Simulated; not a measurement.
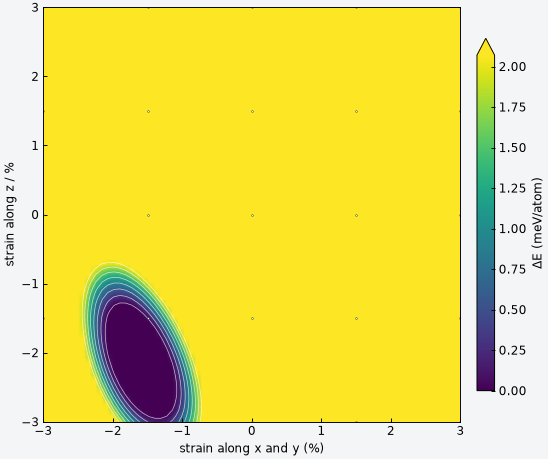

Rh (P6_3/mmc, No. 194; 2 atoms in the cell). 
- The cell is strained homogeneously, by one strain along x and y and another along z, with fractional coordinates fixed (x along [1 0 0], z along [0 0 1] of the conventional cell).
- The first coordinate is: strain along x and y; the second: strain along z.
- Grid: 5 × 5 points.
- All energies are given in meV/atom relative to the lowest grid point.
- The reference cell is the one listed in the database, not relaxed at this level.
- Theory: DFT PBEsol, scalar-relativistic, plane waves, PAW. Settings: cutoff 420 eV, k-mesh 18×18×12 in the order of the run's cell vectors, gaussian smearing 0.15 eV, no spin polarisation.

In the figure: a smooth colour map with a few white contour lines, dots at the grid points, one colour for all values above the top of the scale. Between grid points the surface is interpolated.

Estimate the clamped-ion elastic constants that this map fixes.

With the cell volume of 28.6 Å³, the curvatures of the interpolated surface at its minimum give C₁₁ + C₂₂ + 2C₁₂ ≈ 1300 GPa, C₃₃ ≈ 500 GPa and C₁₃ + C₂₃ ≈ 380 GPa (clamped ions, Cartesian axes of the cell). A stretch of 1 % along z with free sides (kept equal in x and y) would change the in-plane lengths by about −0.29 %.
